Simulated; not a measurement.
# Which band structure is which?

GeS and SnS in single layers of one structure, both calculated with the PBE functional. They differ in one element alone, Ge and Sn, which stand in one column of the periodic table. Each panel has its zero at its own valence-band top.

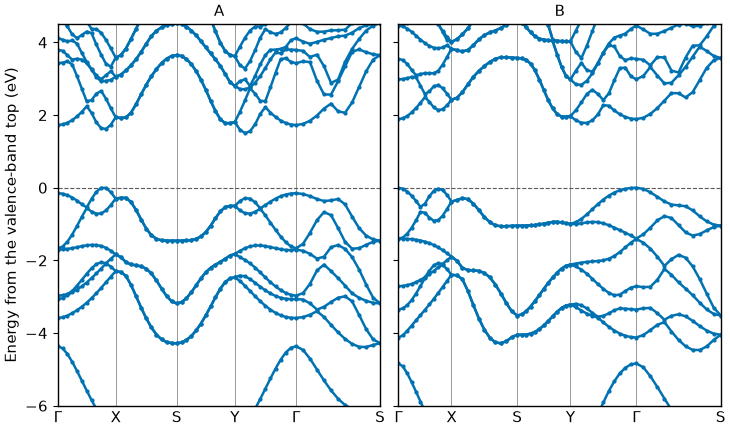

**Which panel shows which compound? The gap falls down the column in these runs.**

A is SnS and B is GeS.

```
compound  a (Å)  gap on the path (eV)      kind                                     valence top                               conduction bottom
     GeS   4.52                  1.78  indirect                                               Γ  between Y and Γ (about 25 % of the way from Y)
     SnS   4.30                  1.50  indirect  between X and Γ (about 25 % of the way from X)  between Y and Γ (about 17 % of the way from Y)
```

Both gaps are indirect on this path. Spin–orbit coupling is left out, which matters most for the heaviest of them.

Run times and hardware (SCF and bands, PBE, 4 atoms, k-mesh 6×7×1, cutoff 420 eV), on shared hosts:

| formula | hardware | wall time |
| --- | --- | --- |
| GeS | 4 threads of Intel Xeon Platinum 8488C (Sapphire Rapids) | 5.5 s |
| SnS | 4 threads of Intel Xeon Platinum 8375C at 2.90GHz (Ice Lake) | 7 s |
